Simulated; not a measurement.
## KCl: field-gradient calculation

- system: KCl (2 atoms in the cell)
- method: DFT, PBE, plane waves, PAW, no spin polarisation

The structure derives from an entry of the Crystallography Open Database. Figures and captions count atoms from 1; the log counts them from 0 in places.

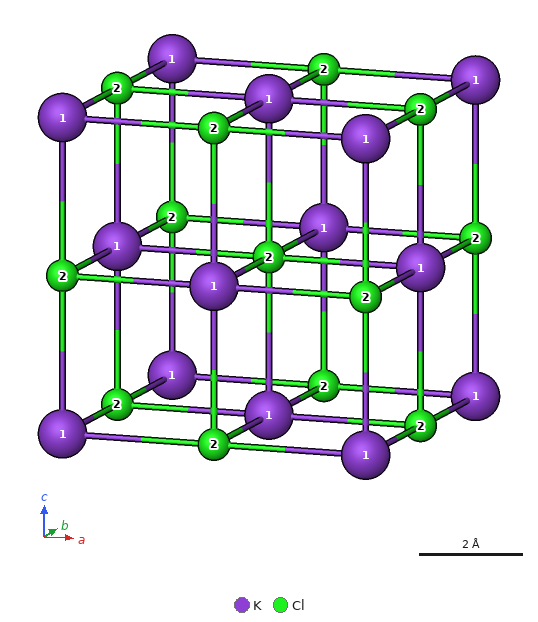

**Figure 1.** The structure as given in the input (ball-and-stick view of the cell 4 times as large as that of the calculation, set on its symmetry axes, seen slightly off an axis; atoms are numbered from 1 in the order of the input).

The input:
```yaml
crystal:
  lattice:
    - [0.0, 3.14647, 3.14647]
    - [3.14647, 0.0, 3.14647]
    - [3.14647, 3.14647, 0.0]
  atoms:
    - { symbol: K, position: [0.0, 0.0, 0.0] }
    - { symbol: Cl, position: [0.5, 0.5, 0.5] }
kpoints:
  mp_grid: { grid: [8, 8, 8] }
scf:
  occupations: { method: fermi_dirac, width: 0.02 }
hamiltonian:
  xc: pbe
  pseudopotentials: { kind: paw }
output:
  forces: true
  stress: true
  populations: true
  efg:
    quadrupole_moments_barn: { K: 0.0603, Cl: -0.08112 }
    contact_densities: true
  write_density: true
  write_potential: true
  elf: true
  volumetric_format: npy
basis:
  xc_grid: 3
```

Launch command:
```bash
dft run input.yaml --threads 1 --pin off --max-ram 3072MiB --backend cpu --events-out ev --progress --plain --runs-dir out
```

The program's output:
```
Engine: dft, aarch64-unknown-linux-gnu
Pseudopotentials: kind: paw
Pseudopotential: K, paw, valence charge 9, recommended cutoff 420 eV (normal), K.paw
Pseudopotential: Cl, paw, valence charge 7, recommended cutoff 420 eV (normal), Cl.paw
Functional definition: PBE
  parameter kappa = 0.804
  parameter beta = 0.06672455060314922
  exchange = pbe_x(kappa = kappa, mu = beta*pi^2/3)
  correlation = pbe_c(beta = beta)
Crystal: 2 atoms, lattice volume = 62.302 Å³
Basis set: ecut = 420 eV, 1243 PW (Γ), exchange–correlation on 90×90×90 points (27 copies of the dense FFT grid, shifted against one another)
Bands: 12, of which v1, the nominal top of the filled ones, is band 8 counted from 1 (7 counted from 0)
Symmetry: 48 space group operations
Space group: Fm-3m (ITA 225), of the structure as read, at distance tolerance 4.0e-5 Å
k-points: 29 of 512
Non-local potential: K, projectors of the file, l = 0: 3, l = 1: 2, l = 2: 2
Non-local potential: Cl, projectors of the file, l = 0: 2, l = 1: 2, l = 2: 2
PAW form: soft (Blöchl's): semilocal exchange-correlation on the pseudo side does not see the compensation charge
PAW one-centre angular grid: K, 110 points (default); XC on 64 Gauss nodes
PAW one-centre angular grid: Cl, 110 points (default); XC on 64 Gauss nodes
Initial density: superposition of atomic densities (neutral atoms: chi_scale 0, normalization atom), corrected by the library's trained network
Initial wavefunctions: pseudopotential atomic-orbital guess
Functional: x = pbe(κ = 0.804, μ = 0.2195149727645171), c = pbe(β = 0.06672455060314922)
SCF iter   1: F=—  HF=-2621.220298 eV  |F-HF|=—  |Δ(HF+E_count)|=         —  Δρ=2.10e-4  dr2=1.68e-5  ethr=1.77e-3  ⟨swp⟩=6.3  Hψ=2270  notcnv=0
preconditioner: auto → none  [insulator: Δε(μ)=5.182 eV  Ē_g=15.277 eV  σ=0.020 eV  W_gap=1.00  n_scr=14 (ndim 8)  ℏωp=17.6 eV  f_vac=0.081  D(μ)=0.00/eV (n_scr^D=0)  ε∞_Penn≈2.3]
SCF iter   2: F=—  HF=-2621.220081 eV  |F-HF|=—  |Δ(HF+E_count)|=   2.17e-4  Δρ=2.49e-4  dr2=5.77e-5  ethr=1.05e-7  ⟨swp⟩=3.5  Hψ=1060  notcnv=0
SCF iter   3: F=—  HF=-2621.220067 eV  |F-HF|=—  |Δ(HF+E_count)|=   1.34e-5  Δρ=1.22e-4  dr2=1.25e-5  ethr=1.05e-7  ⟨swp⟩=2.0  Hψ=499  notcnv=0
SCF iter   4: F=—  HF=-2621.220067 eV  |F-HF|=—  |Δ(HF+E_count)|=   1.12e-7  Δρ=3.16e-5  dr2=7.92e-7  ethr=7.79e-8  ⟨swp⟩=2.0  Hψ=551  notcnv=0
SCF iter   5: F=—  HF=-2621.220067 eV  |F-HF|=—  |Δ(HF+E_count)|=   6.97e-8  Δρ=1.48e-5  dr2=1.86e-7  ethr=4.95e-9  ⟨swp⟩=2.1  Hψ=446  notcnv=0
SCF iter   6: F=-2621.220067 eV  HF=-2621.220067 eV  |F-HF|=2.13e-10  |Δ(HF+E_count)|=   6.10e-8  Δρ=7.26e-7  dr2=3.45e-10  ethr=6.25e-10  ⟨swp⟩=8.4  Hψ=1849  notcnv=0
SCF 1 converged in 6 iterations: F = -2621.220067 eV  dr2 = 3.45e-10
  greatest PAW one-centre occupation: 0.987 electrons in one spin orbital (limit 2), on the K atom at site 0 (counted from 0), in its partial waves of l = 0
SCF converged after 6 iterations
Free energy (F): -2621.220067 eV
Harris-Foulkes:  -2621.220067 eV  (|F-HF|=2.13e-10)
Internal energy: -2621.220067 eV  (E = F + TS)
E sigma→0 (E₀):  -2621.220067 eV
Fermi energy:    3.465865 eV
--- Per-component energies (eV) ---
  E_band       = -131.538377
  E_kinetic    = 416.291723
  E_local      = -835.237149  (includes V_loc(G=0)·N_el)
  E_nonlocal   = 41.058325
  E_hartree    = 280.130216
  E_xc         = -243.260462
  E_vxc        = -288.139811  (∫ρ·V_xc dr)
  E_paw        = -1441.182159  (= ΣΔE_a)
  E_vpaw       = -25.771944  (= ΣTr[D̂ρ^β])
  E_aug_tail   = 0.000085  (compensation charges beyond the density's cutoff)
  E_ewald      = -839.020646
  E_smearing   = -0.000000  (= −TS)
  E_closure    = -0.000000  (closes the sum)
  Σ components = -2621.220067   (vs F -2621.220067, Δ=0.00e0)
--- Forces (eV/Å), atoms counted from 1 ---
  atom   1  K     -0.00000000     0.00000000    -0.00000000
  atom   2  Cl     0.00000000    -0.00000000     0.00000000
  max |Σ_I F_I| component: 1.60e-29 eV/Å
--- Stress (GPa, compression-positive) ---
        0.754927       0.000000      -0.000000
       -0.000000       0.754927      -0.000000
        0.000000      -0.000000       0.754927
  P = ⅓ Tr σ = 0.7549 GPa (7.549 kbar)
--- PAW observables at the nuclei: V_zz in 10²¹ V/m², potentials from the cell's mean, atoms counted from 1 ---
  atom   1  K  V_zz =    -0.000000   η = 0.0000   by run symmetry: forbidden   C_q = -0.0000 MHz
            electrostatic potential = -2062.476962 V   contact ρ = 34767.015076 e/Å³
  atom   2  Cl V_zz =    -0.000000   η = 0.0000   by run symmetry: forbidden   C_q = +0.0000 MHz
            electrostatic potential = -1772.894624 V   contact ρ = 24093.214339 e/Å³
--- Band table (eV; the first three rows and the last of 29) ---
  k-point 0: bands = ["-26.3384", "-11.2636", "-9.7995", "-9.7995", "-9.7995", "0.8535", "0.8535", "0.8535", "6.0425", "9.2167", "9.2167", "9.2167"]
  k-point 1: bands = ["-26.3368", "-11.2941", "-9.8009", "-9.8009", "-9.7612", "0.6638", "0.8028", "0.8028", "6.4166", "9.1012", "9.4109", "9.4109"]
  k-point 2: bands = ["-26.3331", "-11.3625", "-9.8042", "-9.8042", "-9.6737", "0.2675", "0.6851", "0.6851", "7.2987", "9.0093", "9.9621", "9.9621"]
  k-point 28: bands = ["-26.3246", "-11.2600", "-9.8982", "-9.8982", "-9.7106", "0.3671", "0.3815", "0.3815", "8.8817", "8.8817", "10.2916", "10.7063"]
--- Löwdin populations: 2 sites ---
  site symbol       q [e]
     0      K      8.2331
     1     Cl      7.7123
  spilling = 0.003410 (of n_electrons = 16.000000)
```

File populations.tsv:
```
# site	symbol	l	j	q
# orbitals = lowdin
# n_electrons = 16.000000
# spilling = 0.003410
0	K	0_3S	-	1.990409
0	K	0_4S	-	0.252716
0	K	1_3P	-	5.989977
1	Cl	0_3S	-	1.907698
1	Cl	1_3P	-	5.804644
```

File rho_z.tsv:
```
# z_ang	rho[e/angstrom^3]
# format = dft-planar-average/11
# lattice	0.000000000	3.146470000	3.146470000
# lattice	3.146470000	0.000000000	3.146470000
# lattice	3.146470000	3.146470000	0.000000000
# sites	2
# site	19	0.000000000	0.000000000	0.000000000
# site	17	3.146470000	3.146470000	3.146470000
0.000000	4.181564e-1
0.148326	4.078984e-1
0.296652	3.767274e-1
0.444978	3.264502e-1
0.593304	2.654725e-1
0.741630	2.074500e-1
0.889956	1.649809e-1
1.038282	1.448181e-1
1.186608	1.476194e-1
1.334934	1.701556e-1
1.483260	2.057169e-1
1.631586	2.431958e-1
1.779912	2.708496e-1
1.928238	2.836366e-1
2.076564	2.856623e-1
2.224890	2.850054e-1
2.373216	2.856623e-1
2.521542	2.836366e-1
2.669868	2.708496e-1
2.818194	2.431958e-1
2.966520	2.057169e-1
3.114846	1.701556e-1
3.263172	1.476194e-1
3.411498	1.448181e-1
3.559824	1.649809e-1
3.708150	2.074500e-1
3.856476	2.654725e-1
4.004802	3.264502e-1
4.153129	3.767274e-1
4.301455	4.078984e-1
```

File v_z.tsv:
```
# z_ang	v_es[eV]	v_tot[eV]
# format = dft-planar-average/11
# xc	pbe
# density_cutoff_ev	1680
# datasets	K=:simpson_from_first_knot:soft	Cl=:simpson_from_first_knot:soft
# lattice	0.000000000	3.146470000	3.146470000
# lattice	3.146470000	0.000000000	3.146470000
# lattice	3.146470000	3.146470000	0.000000000
# sites	2
# site	19	0.000000000	0.000000000	0.000000000
# site	17	3.146470000	3.146470000	3.146470000
0.000000	-1.636096e-1	-8.033954e0
0.148326	-1.314547e-2	-7.847063e0
0.296652	4.301348e-1	-7.301300e0
0.444978	1.137957e0	-6.436153e0
0.593304	2.044879e0	-5.347757e0
0.741630	3.032400e0	-4.205261e0
0.889956	3.928567e0	-3.198075e0
1.038282	4.554052e0	-2.517393e0
1.186608	4.755236e0	-2.359802e0
1.334934	4.442005e0	-2.820548e0
1.483260	3.740775e0	-3.734939e0
1.631586	2.888004e0	-4.830084e0
1.779912	2.079873e0	-5.876349e0
1.928238	1.436699e0	-6.722769e0
2.076564	1.022151e0	-7.269965e0
2.224890	8.784589e-1	-7.457009e0
2.373216	1.022151e0	-7.269965e0
2.521542	1.436699e0	-6.722769e0
2.669868	2.079873e0	-5.876349e0
2.818194	2.888004e0	-4.830084e0
2.966520	3.740775e0	-3.734939e0
3.114846	4.442005e0	-2.820548e0
3.263172	4.755236e0	-2.359802e0
3.411498	4.554052e0	-2.517393e0
3.559824	3.928567e0	-3.198075e0
3.708150	3.032400e0	-4.205261e0
3.856476	2.044879e0	-5.347757e0
4.004802	1.137957e0	-6.436153e0
4.153129	4.301348e-1	-7.301300e0
4.301455	-1.314547e-2	-7.847063e0
```

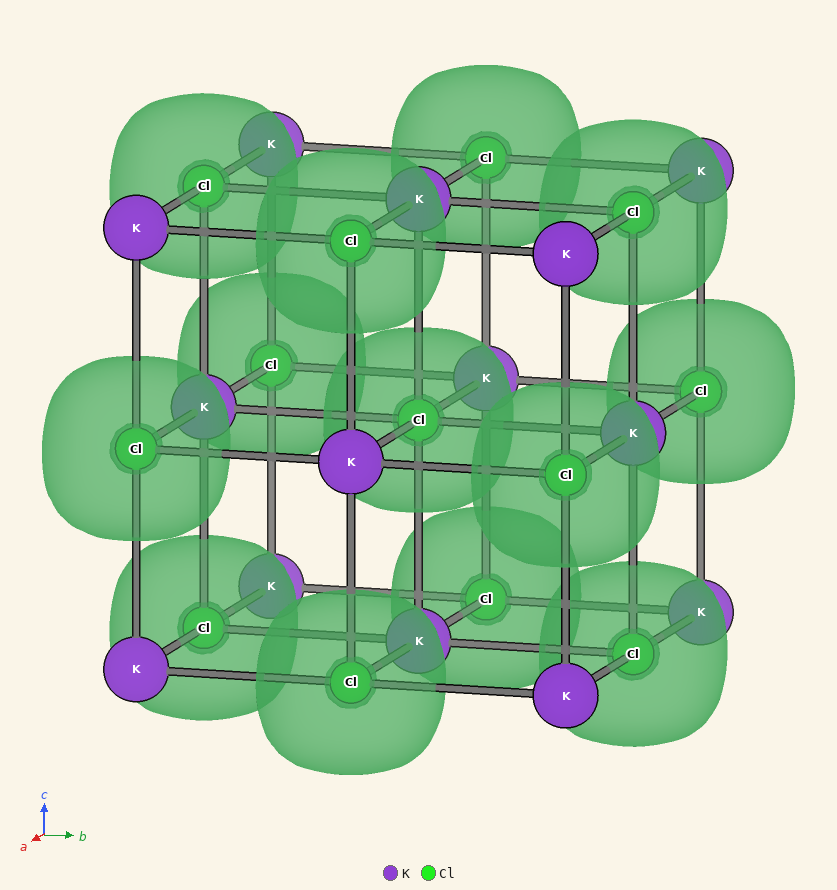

**Figure 2.** Isosurface of the electron localisation function at 0.65 (green), seen slightly off an axis. Only the valence region is drawn (cores and ρ < 0.01 e/Å³ removed). Sticks mark near contacts. The outline is the cell set on symmetry axes. Profiles from the grid: K–Cl (3.15 Å): the ELF is about 0.05 at the midpoint (ionic bonding with no shared pair). In a PAW calculation such maps are meaningful between the atoms, not at the nuclei.

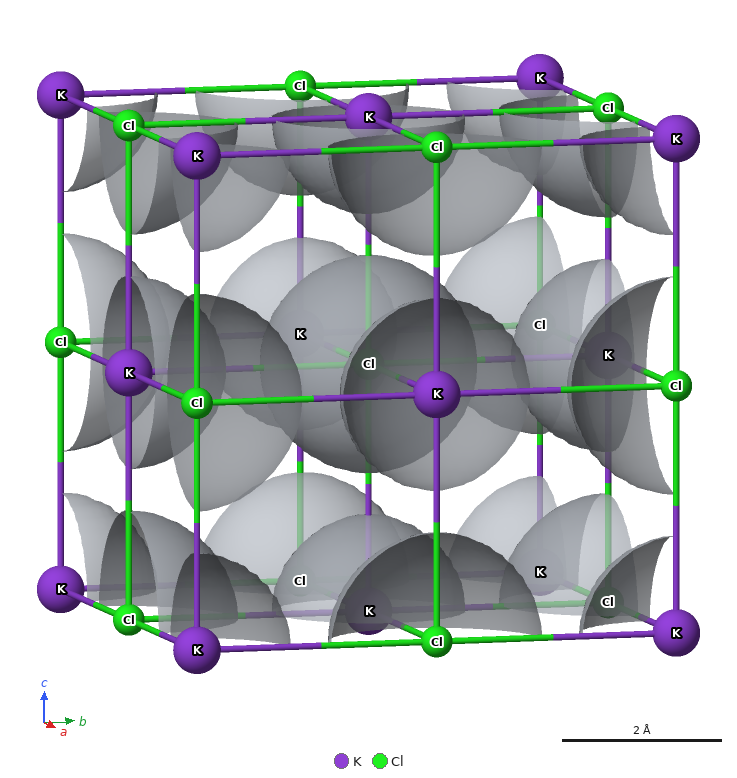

**Figure 3.** Isosurface of the valence pseudo-density at 0.15 e/Å³ (grey), seen slightly off an axis. Sticks mark near contacts. The outline is the cell set on symmetry axes. At this value the density breaks into separate islands; it holds about 85 % of the electrons treated as valence (semicore included). It is pinched off along the K–Cl (3.15 Å) contacts. On the grid the lowest density along these lines, outside the cores, is 0.08 e/Å³ (K–Cl, 3.15 Å).

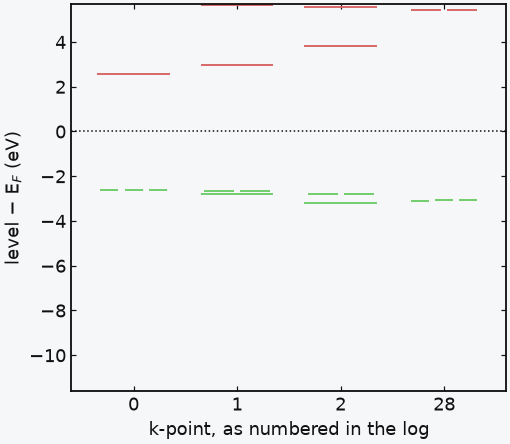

**Figure 4.** Kohn–Sham levels near the Fermi level (dotted) at the few k-points that the log prints; levels within 0.02 eV of each other stand side by side. Among these points the highest filled and lowest empty levels are 5.19 eV apart, which is the gap on the mesh.

Key numbers:

```json
{"quantity": "outcome", "value": "converged"}
{"quantity": "space group (tolerance 0.01 Å)", "value": "Fm-3m (225)"}
{"quantity": "electrons treated", "value": "16"}
{"quantity": "free energy", "value": "−2621.2201 eV"}
{"quantity": "Fermi energy", "value": "3.466 eV"}
{"quantity": "gap on the k-point mesh", "value": "5.19 eV"}
{"quantity": "pressure", "value": "0.75 GPa"}
{"quantity": "field gradient V_zz (10²¹ V/m²)", "value": "zero at all sites"}
{"quantity": "largest force (length of the vector)", "value": "under 0.001 eV/Å"}
{"quantity": "hardware", "value": "1 thread of Arm Neoverse N1, 24 GiB of memory available, shared host"}
{"quantity": "wall time", "value": "4.6 s"}
{"quantity": "peak memory", "value": "0.34 GiB"}
```

Remarks:

Settings chosen away from the usual ones: basis.xc_grid = 3.
